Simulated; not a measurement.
```
CELL_PARAMETERS angstrom
3.78572 0.00000 0.00000
-1.89286 3.27853 0.00000
0.00000 0.00000 33.56701
ATOMIC_POSITIONS crystal
Ho 0.66667 0.33333 0.12456
Ho 0.33333 0.66667 0.45790
Ho 0.00000 0.00000 0.79123
Ho 0.00000 0.00000 0.20877
Ho 0.66667 0.33333 0.54210
Ho 0.33333 0.66667 0.87544
Cl 0.33333 0.66667 0.26050
Cl 0.00000 0.00000 0.59383
Cl 0.66667 0.33333 0.92717
Cl 0.33333 0.66667 0.07283
Cl 0.00000 0.00000 0.40617
Cl 0.66667 0.33333 0.73950
O 0.66667 0.33333 0.19174
O 0.33333 0.66667 0.52507
O 0.00000 0.00000 0.85841
O 0.00000 0.00000 0.14159
O 0.66667 0.33333 0.47493
O 0.33333 0.66667 0.80826
```

Space group R-3m; a generated structure, not necessarily the stable one; changed on purpose from its base cell (volume × 1.10, shape and atoms relaxed); computed without spin polarisation; no Hubbard U on the f states and no spin–orbit coupling.

Level of theory: DFT PBE, scalar-relativistic, plane waves, PAW; 4f electrons in the core of a trivalent norm-conserving potential.

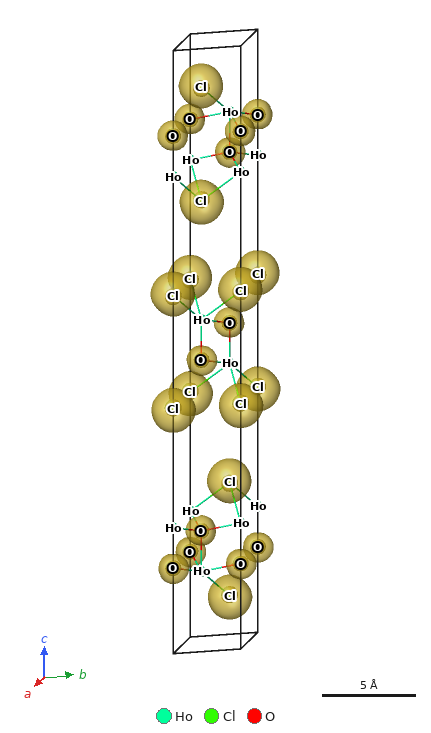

HoClO. Isosurface of the ELF at 0.75 (yellow), seen slightly off an axis. Core shells and regions of very low density are left out. Sticks mark near contacts.

Core electrons are replaced by pseudopotentials, and the valence fields are smoothed inside the atomic spheres.

> What do the ELF domains correspond to?

At this value the surface marks out six regions wrapped around Cl (the valence shell of each) and six regions wrapped around O (the valence shell of each), counted in one cell of 18 atoms. Any copies at cell faces, edges or corners count once. Along the contacts the grid gives the following. Ho–O (2.25 Å): the ELF peaks at about 0.85 in the valence shell of O, 0.6 Å from its nucleus, and drops to about 0.15 between the two atoms (no localised pair shows between them). Ho–Cl (2.79 Å): the ELF peaks at about 0.85 in the valence shell of Cl, 0.8 Å from its nucleus, and is about 0.20 at the midpoint (no localised pair shows between them).

> Metal or insulator at this level of theory?

It is gapped, with a Kohn–Sham gap of 4.5 eV on the k-point mesh (the band edges may lie off the mesh, which would make the gap smaller).

A run of the PBE fixed-volume relaxation behind this (6 atoms in its input) took 59 s of wall time on one thread of Intel Xeon Gold 6455B (Sapphire Rapids), with a peak memory of 0.61 GiB. The command was `dft run input.yaml --threads 1 --pin off --max-ram 2816MiB --backend cpu --events-out ev --progress --plain --runs-dir out`. The host was shared, and the program was a development build.
